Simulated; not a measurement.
# Formation energy of Cu_Ca in CaO

Cu on a Ca site (Cu_Ca) in CaO (Fm3̄m), in a supercell of 54 atoms. The total energies were computed with r²SCAN. Formation energies are given with chemical potentials of the pure elements. For Ca that is the Ca-rich limit. Other conditions shift all charge states alike, by an amount that depends on the compounds of Cu too. Each straight piece belongs to one charge state, whose charge is the slope; dots mark the transition levels.

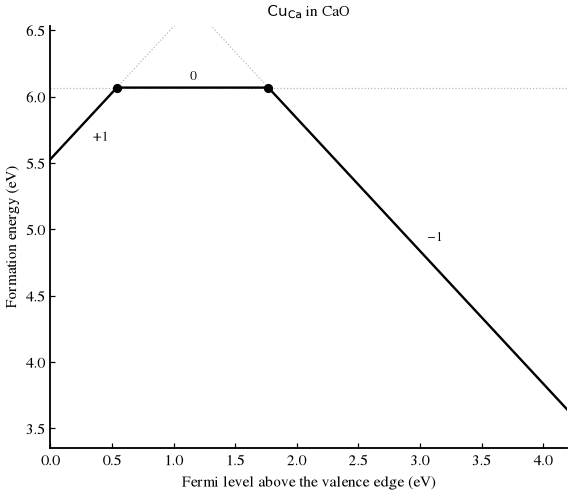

From the valence edge to the conduction edge the lowest charge state goes +1 → 0 → −1. The transition levels are ε(+1/0) = 0.54 eV and ε(0/−1) = 1.77 eV, counted from the valence edge.

```
charge state  formation energy at the valence edge (eV)  at the conduction edge (eV)
          +1                                       5.53                         9.73
           0                                       6.07                         6.07
          −1                                       7.84                         3.64
```

Charge states from +1 to −1 were run. Charged states carry corrections for the periodic images and the potential's zero, of up to 0.20 eV. The gap is 4.20 eV in r²SCAN, as a rule still less than the measured one. The chemical potential of Cu is that of the pure element; where a compound with the host's elements holds it more firmly, the true limit is lower, which raises all these energies alike and leaves the levels alone.

Wall times in the study that this comes from, which may hold more runs than are used here, all on 8 threads of Arm Neoverse V2, shared host:

| run | level | formula | atoms | charge | k-mesh | cutoff | runs | wall time |
| --- | --- | --- | --- | --- | --- | --- | --- | --- |
| relaxation of atoms | r2SCAN | Ca26CuO27 | 54 | -1 | 1×1×1 | 500 eV | 1 | 70 s |
| relaxation of atoms | r2SCAN, spin-polarised | Ca26CuO27 | 54 | 0 | 1×1×1 | 500 eV | 1 | 2.7 min |
| relaxation of atoms | r2SCAN | Ca26CuO27 | 54 | +1 | 1×1×1 | 500 eV | 1 | 2.7 min |
| relaxation of atoms | r2SCAN, spin-polarised | Ca26CuO27 | 54 | +1 | 1×1×1 | 500 eV | 1 | 2.1 min |
| SCF and bands | r2SCAN | CaO | 2 | 0 | 3×3×3 | 500 eV | 1 | 0.76 s |
| SCF, from a saved state | r2SCAN | Ca26CuO27 | 54 | -1 | 2×2×2 | 500 eV | 1 | 58 s |
| SCF, from a saved state | r2SCAN, spin-polarised | Ca26CuO27 | 54 | 0 | 2×2×2 | 500 eV | 3 | 3.1 to 3.9 min each |
| SCF and fields at the nuclei, from a saved state | r2SCAN, spin-polarised | Ca26CuO27 | 54 | 0 | 2×2×2 | 500 eV | 1 | 2 min |
| SCF, from a saved state | r2SCAN | Ca26CuO27 | 54 | +1 | 2×2×2 | 500 eV | 1 | 51 s |
| SCF and fields at the nuclei, from a saved state | r2SCAN, spin-polarised | Ca26CuO27 | 54 | +1 | 2×2×2 | 500 eV | 1 | 2.1 min |
| SCF and bands | r2SCAN | CaO | 2 | 0 | 6×6×6 | 500 eV | 1 | 0.88 s |
| place-levels (post-processing) | r2SCAN | Ca26CuO27 | 54 | 0 | – | – | 1 | 0.4 s |

Each time is that of one step. Some steps read the files of earlier runs, which need not all be listed here.
